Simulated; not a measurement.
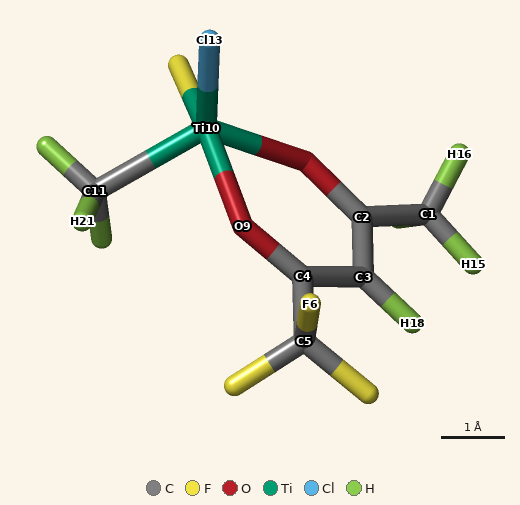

The starting structure (stick view, seen at a tilt; atoms are numbered from 1 in the order of the input). Sticks mark near contacts.

Molecular dynamics, with input and output: C$_{6}$H$_{7}$ClF$_{4}$O$_{2}$Ti (part 1 of 3)

- system: C$_{6}$H$_{7}$ClF$_{4}$O$_{2}$Ti, SMILES CC1=CC(C(F)(F)F)=[O+][Ti-]([CH3])([F])([Cl])[O]1
- method: RKS revPBE-d3bj/def2-SVP

The geometry comes from this level: PBE0-D4/def2-TZVP. Figures and captions count atoms from 1; the log counts them from 0 in places.

## Input file
```yaml
crystal:
  periodic: [false, false, false]
  atoms:
    - {symbol: C, position_ang: [-1.821747, -1.907511, 1.710972]}
    - {symbol: C, position_ang: [-1.009280, -0.910406, 0.959905]}
    - {symbol: C, position_ang: [-1.534155, -0.236606, -0.144504]}
    - {symbol: C, position_ang: [-0.764076, 0.707602, -0.798908]}
    - {symbol: C, position_ang: [-1.338244, 1.470147, -1.999015]}
    - {symbol: F, position_ang: [-1.346126, 2.776298, -1.751194]}
    - {symbol: F, position_ang: [-0.587356, 1.252165, -3.076804]}
    - {symbol: F, position_ang: [-2.586097, 1.094242, -2.282685]}
    - {symbol: O, position_ang: [0.413566, 1.032077, -0.507508]}
    - {symbol: Ti, position_ang: [1.711769, 0.422555, 0.938563]}
    - {symbol: C, position_ang: [2.956896, 0.081855, -0.658076]}
    - {symbol: F, position_ang: [2.686551, -0.586007, 2.008342]}
    - {symbol: Cl, position_ang: [1.986842, 2.454741, 1.738538]}
    - {symbol: O, position_ang: [0.170700, -0.716361, 1.390824]}
    - {symbol: H, position_ang: [-2.810536, -2.044240, 1.277788]}
    - {symbol: H, position_ang: [-1.917323, -1.577150, 2.748366]}
    - {symbol: H, position_ang: [-1.289182, -2.861227, 1.729492]}
    - {symbol: H, position_ang: [-2.540066, -0.439871, -0.475111]}
    - {symbol: H, position_ang: [3.978876, 0.040503, -0.276962]}
    - {symbol: H, position_ang: [2.674052, -0.895366, -1.065918]}
    - {symbol: H, position_ang: [2.840338, 0.852858, -1.419103]}
basis:
  gaussian: {orbitals: def2-SVP}
hamiltonian: {xc: {name: revPBE}, dispersion: d3bj}
md: {timestep: 0.5 fs, n_steps: 50, ensemble: nve, temperature: 500, initial_velocities: maxwell_boltzmann, seed: 577}
```

Run on 11 CPU threads, shared host.

Run as:
```bash
dft run in.yaml --threads 11 --pin off --events-out ev --progress --plain --max-ram 110592MiB --backend cuda --devices 0, --max-vram 75GiB
```

## Output
```
Functional definition: revPBE
  name "revPBE"
  cite "Zhang & Yang, Phys. Rev. Lett. 80, 890 (1998) doi:10.1103/PhysRevLett.80.890"
  cite "Perdew, Burke & Ernzerhof, Phys. Rev. Lett. 77, 3865 (1996) doi:10.1103/PhysRevLett.77.3865"
  parameter kappa = 1.245
  parameter beta = 0.06672455060314922
  exchange = pbe_x(kappa = kappa, mu = beta*pi^2/3)
  correlation = pbe_c(beta = beta)
2807 factors; their error is unknown
mean field evaluation 1: about -56884.9150 eV, gradient 1.0e2 eV
mean field evaluation 2: about -56498.9362 eV, gradient 4.3e2 eV
mean field evaluation 4: about -56749.9563 eV, gradient 2.7e2 eV
mean field evaluation 8: about -56906.9929 eV, gradient 3.5e-1 eV
mean field -56906.99318126 eV, -2091.2934264660 hartree, gradient 2.3e-5 eV, S^2 0.000000; 0 other end points of the search recorded, 0 dependent functions left out
the calculation of the forces begins
reference -56906.99330066 eV, -2091.2934308539 hartree; 67, 67 occupied and 185, 185 virtual orbitals, 2807 factors
md step     0: t =     0.00 fs  T =   500.0 K  F+E_penalty+E_count = -56908.50025163 eV  E_kin = 1.227970 eV  conserved = -56907.27228164 eV  (53 SCF iters)
these checks for a lower state are left out or cut short: starts, cluster_reference, orbital_swaps, neighbouring_geometries, increment
2807 factors; their error is unknown
mean field evaluation 16: about -56906.9770 eV, gradient 2.3e-4 eV
mean field -56906.97702003 eV, -2091.2928325517 hartree, gradient 2.3e-5 eV, S^2 0.000000; 0 other end points of the search recorded, 0 dependent functions left out
the calculation of the forces begins
reference -56906.97713948 eV, -2091.2928369414 hartree; 67, 67 occupied and 185, 185 virtual orbitals, 2807 factors
md step     1: t =     0.50 fs  T =   493.7 K  F+E_penalty+E_count = -56908.48426709 eV  E_kin = 1.212460 eV  conserved = -56907.27180697 eV  (38 SCF iters, 3 dispersion substeps)
[... from here on the SCF iterations and repeated set-up lines of each step are left out, up to the last step ...]
md step     2: t =     1.00 fs  T =   474.1 K  F+E_penalty+E_count = -56908.43499598 eV  E_kin = 1.164279 eV  conserved = -56907.27071713 eV  (38 SCF iters, 3 dispersion substeps)
md step     3: t =     1.50 fs  T =   447.6 K  F+E_penalty+E_count = -56908.36874707 eV  E_kin = 1.099241 eV  conserved = -56907.26950589 eV  (38 SCF iters, 3 dispersion substeps)
md step     4: t =     2.00 fs  T =   421.5 K  F+E_penalty+E_count = -56908.30392605 eV  E_kin = 1.035284 eV  conserved = -56907.26864168 eV  (38 SCF iters, 3 dispersion substeps)
md step     5: t =     2.50 fs  T =   401.3 K  F+E_penalty+E_count = -56908.25387142 eV  E_kin = 0.985519 eV  conserved = -56907.26835247 eV  (38 SCF iters, 3 dispersion substeps)
md step     6: t =     3.00 fs  T =   388.7 K  F+E_penalty+E_count = -56908.22325577 eV  E_kin = 0.954703 eV  conserved = -56907.26855280 eV  (38 SCF iters, 3 dispersion substeps)
md step     7: t =     3.50 fs  T =   382.8 K  F+E_penalty+E_count = -56908.20916093 eV  E_kin = 0.940191 eV  conserved = -56907.26897018 eV  (38 SCF iters, 3 dispersion substeps)
md step     8: t =     4.00 fs  T =   381.0 K  F+E_penalty+E_count = -56908.20504171 eV  E_kin = 0.935683 eV  conserved = -56907.26935855 eV  (38 SCF iters, 3 dispersion substeps)
md step     9: t =     4.50 fs  T =   380.6 K  F+E_penalty+E_count = -56908.20447931 eV  E_kin = 0.934853 eV  conserved = -56907.26962654 eV  (38 SCF iters, 3 dispersion substeps)
md step    10: t =     5.00 fs  T =   379.9 K  F+E_penalty+E_count = -56908.20277378 eV  E_kin = 0.932954 eV  conserved = -56907.26981948 eV  (38 SCF iters, 3 dispersion substeps)
md step    11: t =     5.50 fs  T =   377.3 K  F+E_penalty+E_count = -56908.19653561 eV  E_kin = 0.926522 eV  conserved = -56907.27001319 eV  (38 SCF iters, 3 dispersion substeps)
md step    12: t =     6.00 fs  T =   371.6 K  F+E_penalty+E_count = -56908.18276064 eV  E_kin = 0.912548 eV  conserved = -56907.27021233 eV  (39 SCF iters, 3 dispersion substeps)
md step    13: t =     6.50 fs  T =   361.8 K  F+E_penalty+E_count = -56908.15891005 eV  E_kin = 0.888611 eV  conserved = -56907.27029866 eV  (39 SCF iters, 3 dispersion substeps)
md step    14: t =     7.00 fs  T =   348.0 K  F+E_penalty+E_count = -56908.12470766 eV  E_kin = 0.854634 eV  conserved = -56907.27007349 eV  (39 SCF iters, 3 dispersion substeps)
md step    15: t =     7.50 fs  T =   332.1 K  F+E_penalty+E_count = -56908.08493700 eV  E_kin = 0.815524 eV  conserved = -56907.26941301 eV  (39 SCF iters, 3 dispersion substeps)
md step    16: t =     8.00 fs  T =   318.6 K  F+E_penalty+E_count = -56908.05084396 eV  E_kin = 0.782354 eV  conserved = -56907.26848976 eV  (39 SCF iters, 3 dispersion substeps)
md step    17: t =     8.50 fs  T =   313.2 K  F+E_penalty+E_count = -56908.03707429 eV  E_kin = 0.769239 eV  conserved = -56907.26783565 eV  (39 SCF iters, 3 dispersion substeps)
md step    18: t =     9.00 fs  T =   319.9 K  F+E_penalty+E_count = -56908.05358909 eV  E_kin = 0.785562 eV  conserved = -56907.26802685 eV  (39 SCF iters, 3 dispersion substeps)
md step    19: t =     9.50 fs  T =   337.2 K  F+E_penalty+E_count = -56908.09734239 eV  E_kin = 0.828185 eV  conserved = -56907.26915714 eV  (39 SCF iters, 3 dispersion substeps)
md step    20: t =    10.00 fs  T =   358.5 K  F+E_penalty+E_count = -56908.15113337 eV  E_kin = 0.880470 eV  conserved = -56907.27066376 eV  (39 SCF iters, 3 dispersion substeps)
md step    21: t =    10.50 fs  T =   374.7 K  F+E_penalty+E_count = -56908.19197808 eV  E_kin = 0.920243 eV  conserved = -56907.27173508 eV  (39 SCF iters, 3 dispersion substeps)
md step    22: t =    11.00 fs  T =   379.2 K  F+E_penalty+E_count = -56908.20324969 eV  E_kin = 0.931394 eV  conserved = -56907.27185527 eV  (39 SCF iters, 3 dispersion substeps)
md step    23: t =    11.50 fs  T =   371.2 K  F+E_penalty+E_count = -56908.18259700 eV  E_kin = 0.911549 eV  conserved = -56907.27104770 eV  (39 SCF iters, 3 dispersion substeps)
md step    24: t =    12.00 fs  T =   355.1 K  F+E_penalty+E_count = -56908.14179161 eV  E_kin = 0.872007 eV  conserved = -56907.26978452 eV  (39 SCF iters, 3 dispersion substeps)
md step    25: t =    12.50 fs  T =   338.4 K  F+E_penalty+E_count = -56908.09967975 eV  E_kin = 0.830969 eV  conserved = -56907.26871059 eV  (39 SCF iters, 3 dispersion substeps)
md step    26: t =    13.00 fs  T =   327.4 K  F+E_penalty+E_count = -56908.07244512 eV  E_kin = 0.804146 eV  conserved = -56907.26829867 eV  (39 SCF iters, 3 dispersion substeps)
md step    27: t =    13.50 fs  T =   324.9 K  F+E_penalty+E_count = -56908.06642263 eV  E_kin = 0.797821 eV  conserved = -56907.26860140 eV  (26 SCF iters, 3 dispersion substeps)
md step    28: t =    14.00 fs  T =   328.9 K  F+E_penalty+E_count = -56908.07712043 eV  E_kin = 0.807834 eV  conserved = -56907.26928646 eV  (39 SCF iters, 3 dispersion substeps)
md step    29: t =    14.50 fs  T =   335.5 K  F+E_penalty+E_count = -56908.09397249 eV  E_kin = 0.824047 eV  conserved = -56907.26992532 eV  (39 SCF iters, 3 dispersion substeps)
md step    30: t =    15.00 fs  T =   340.6 K  F+E_penalty+E_count = -56908.10671582 eV  E_kin = 0.836446 eV  conserved = -56907.27026943 eV  (39 SCF iters, 3 dispersion substeps)
md step    31: t =    15.50 fs  T =   341.6 K  F+E_penalty+E_count = -56908.10931992 eV  E_kin = 0.839001 eV  conserved = -56907.27031883 eV  (39 SCF iters, 3 dispersion substeps)
md step    32: t =    16.00 fs  T =   338.0 K  F+E_penalty+E_count = -56908.10029109 eV  E_kin = 0.830077 eV  conserved = -56907.27021378 eV  (39 SCF iters, 3 dispersion substeps)
md step    33: t =    16.50 fs  T =   330.1 K  F+E_penalty+E_count = -56908.08079872 eV  E_kin = 0.810709 eV  conserved = -56907.27008961 eV  (39 SCF iters, 3 dispersion substeps)
md step    34: t =    17.00 fs  T =   318.7 K  F+E_penalty+E_count = -56908.05274638 eV  E_kin = 0.782761 eV  conserved = -56907.26998562 eV  (39 SCF iters, 3 dispersion substeps)
md step    35: t =    17.50 fs  T =   304.7 K  F+E_penalty+E_count = -56908.01816390 eV  E_kin = 0.748328 eV  conserved = -56907.26983577 eV  (39 SCF iters, 3 dispersion substeps)
md step    36: t =    18.00 fs  T =   289.3 K  F+E_penalty+E_count = -56907.98010676 eV  E_kin = 0.710579 eV  conserved = -56907.26952777 eV  (39 SCF iters, 3 dispersion substeps)
md step    37: t =    18.50 fs  T =   274.9 K  F+E_penalty+E_count = -56907.94413587 eV  E_kin = 0.675112 eV  conserved = -56907.26902387 eV  (39 SCF iters, 3 dispersion substeps)
md step    38: t =    19.00 fs  T =   264.7 K  F+E_penalty+E_count = -56907.91860237 eV  E_kin = 0.650127 eV  conserved = -56907.26847583 eV  (39 SCF iters, 3 dispersion substeps)
md step    39: t =    19.50 fs  T =   262.2 K  F+E_penalty+E_count = -56907.91212759 eV  E_kin = 0.643907 eV  conserved = -56907.26822097 eV  (39 SCF iters, 3 dispersion substeps)
md step    40: t =    20.00 fs  T =   268.7 K  F+E_penalty+E_count = -56907.92853760 eV  E_kin = 0.659965 eV  conserved = -56907.26857210 eV  (39 SCF iters, 3 dispersion substeps)
md step    41: t =    20.50 fs  T =   282.1 K  F+E_penalty+E_count = -56907.96237605 eV  E_kin = 0.692844 eV  conserved = -56907.26953231 eV  (26 SCF iters, 3 dispersion substeps)
md step    42: t =    21.00 fs  T =   296.6 K  F+E_penalty+E_count = -56907.99905730 eV  E_kin = 0.728350 eV  conserved = -56907.27070756 eV  (39 SCF iters, 3 dispersion substeps)
md step    43: t =    21.50 fs  T =   305.1 K  F+E_penalty+E_count = -56908.02085054 eV  E_kin = 0.749329 eV  conserved = -56907.27152147 eV  (39 SCF iters, 3 dispersion substeps)
md step    44: t =    22.00 fs  T =   302.9 K  F+E_penalty+E_count = -56908.01556255 eV  E_kin = 0.744016 eV  conserved = -56907.27154678 eV  (39 SCF iters, 3 dispersion substeps)
md step    45: t =    22.50 fs  T =   290.0 K  F+E_penalty+E_count = -56907.98299551 eV  E_kin = 0.712264 eV  conserved = -56907.27073176 eV  (39 SCF iters, 3 dispersion substeps)
md step    46: t =    23.00 fs  T =   271.3 K  F+E_penalty+E_count = -56907.93568626 eV  E_kin = 0.666244 eV  conserved = -56907.26944234 eV  (39 SCF iters, 3 dispersion substeps)
md step    47: t =    23.50 fs  T =   254.5 K  F+E_penalty+E_count = -56907.89326959 eV  E_kin = 0.624962 eV  conserved = -56907.26830749 eV  (39 SCF iters, 3 dispersion substeps)
md step    48: t =    24.00 fs  T =   246.4 K  F+E_penalty+E_count = -56907.87297449 eV  E_kin = 0.605104 eV  conserved = -56907.26787023 eV  (39 SCF iters, 3 dispersion substeps)
md step    49: t =    24.50 fs  T =   249.7 K  F+E_penalty+E_count = -56907.88147078 eV  E_kin = 0.613223 eV  conserved = -56907.26824819 eV  (39 SCF iters, 3 dispersion substeps)
these checks for a lower state are left out or cut short: starts, cluster_reference, orbital_swaps, neighbouring_geometries, increment
2807 factors; their error is unknown
mean field -56906.45524059 eV, -2091.2736575111 hartree, gradient 1.1e-5 eV, S^2 0.000000; 0 other end points of the search recorded, 0 dependent functions left out
the calculation of the forces begins
reference -56906.45535954 eV, -2091.2736618823 hartree; 67, 67 occupied and 185, 185 virtual orbitals, 2807 factors
2807 factors; their error is unknown
mean field -56906.45524059 eV, -2091.2736575111 hartree, gradient 2.3e-5 eV, S^2 0.000000; 1 other end points of the search recorded, 0 dependent functions left out
the calculation of the forces begins
reference -56906.45535954 eV, -2091.2736618823 hartree; 67, 67 occupied and 185, 185 virtual orbitals, 2807 factors
md step    50: t =    25.00 fs  T =   262.2 K  F+E_penalty+E_count = -56907.91299698 eV  E_kin = 0.643901 eV  conserved = -56907.26909577 eV  (26 SCF iters, 3 dispersion substeps)
```

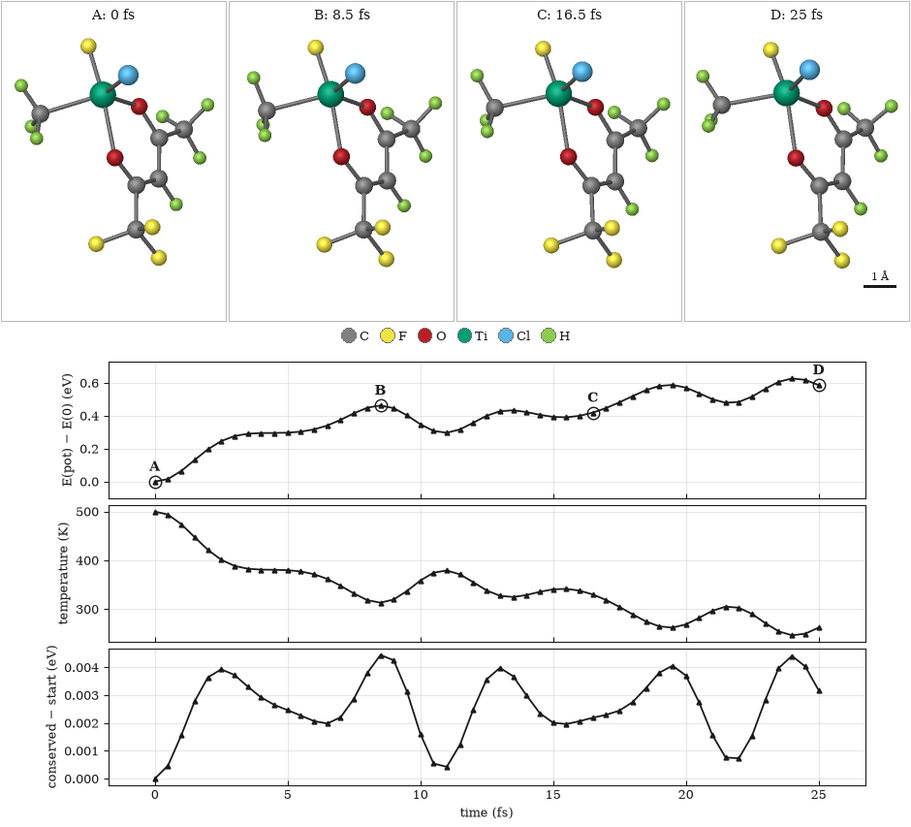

Frames of the molecular dynamics (ball-and-stick, seen at a tilt) above the curves, on which the letters mark them. The trajectory kept here has 51 frames over 25 fs. The temperature starts at 500 K, ranges from 246 to 500 K and averages 298 K over the second half. The potential energy ends 0.587 eV above its first value. The conserved quantity stays within 0.0044 eV. After an unweighted best fit of the last frame on the first, the root-mean-square displacement is 0.19 Å, and H21 has moved furthest (0.44 Å).

```
Total energy: -56907.91311593 eV, -2091.3272334416 hartree
Atom 0 at    -1.762374    -1.988587     1.719126 Å, force    -0.962890     0.311240    -0.223046 eV/Å
Atom 1 at    -1.060334    -0.892824     0.937120 Å, force    -0.299081    -0.641552    -0.794978 eV/Å
Atom 2 at    -1.591546    -0.224160    -0.214640 Å, force    -0.819962    -0.701510     0.988458 eV/Å
Atom 3 at    -0.780292     0.709261    -0.830903 Å, force    -0.437577     0.597049    -1.005219 eV/Å
Atom 4 at    -1.426752     1.504243    -2.043673 Å, force     0.981488    -1.690557     0.284658 eV/Å
Atom 5 at    -1.507699     2.812701    -1.726791 Å, force     0.242059    -0.239705    -0.837332 eV/Å
Atom 6 at    -0.638071     1.192652    -3.141280 Å, force    -0.412671     1.281213     0.574886 eV/Å
Atom 7 at    -2.661943     1.034741    -2.358944 Å, force    -0.008721     0.479010     0.200141 eV/Å
Atom 8 at     0.438503     0.962565    -0.561667 Å, force     0.490986     0.642644     0.035872 eV/Å
Atom 9 at     1.743291     0.505738     0.973694 Å, force    -0.339388    -1.165863    -0.424736 eV/Å
Atom 10 at     3.144954     0.035212    -0.467790 Å, force    -0.976581    -2.663052    -0.864201 eV/Å
Atom 11 at     2.578707    -0.761520     1.903046 Å, force    -0.184805     0.535942     0.290474 eV/Å
Atom 12 at     2.136099     2.512330     1.824383 Å, force    -0.012250    -0.077586     0.025348 eV/Å
Atom 13 at     0.109031    -0.632295     1.360038 Å, force     0.715559     0.209342     0.703846 eV/Å
Atom 14 at    -2.780684    -2.267766     1.308056 Å, force     0.867424     0.052906     0.135662 eV/Å
Atom 15 at    -1.939966    -1.529601     2.708331 Å, force    -0.076483    -0.100749     0.337850 eV/Å
Atom 16 at    -1.096566    -2.867962     1.897509 Å, force    -0.203974     0.285388    -0.273274 eV/Å
Atom 17 at    -2.635299    -0.361376    -0.578380 Å, force     0.601665    -0.126518     0.335342 eV/Å
Atom 18 at     4.122464    -0.159102    -0.059161 Å, force     0.901284    -0.117485     0.931183 eV/Å
Atom 19 at     2.848616    -1.008954    -0.963230 Å, force     0.109726     1.600584     1.001120 eV/Å
Atom 20 at     3.309505     0.666857    -1.300420 Å, force    -0.175807     1.529259    -1.422055 eV/Å
Dipole moment:    -0.738399    -0.473773     0.046213 e Å
```

The run behind this (21 atoms in its input) took 40 s of wall time on one NVIDIA H100 GPU, with 11 threads of AMD EPYC 7R13. The machine was shared, so the time is rough. The program was a development build.
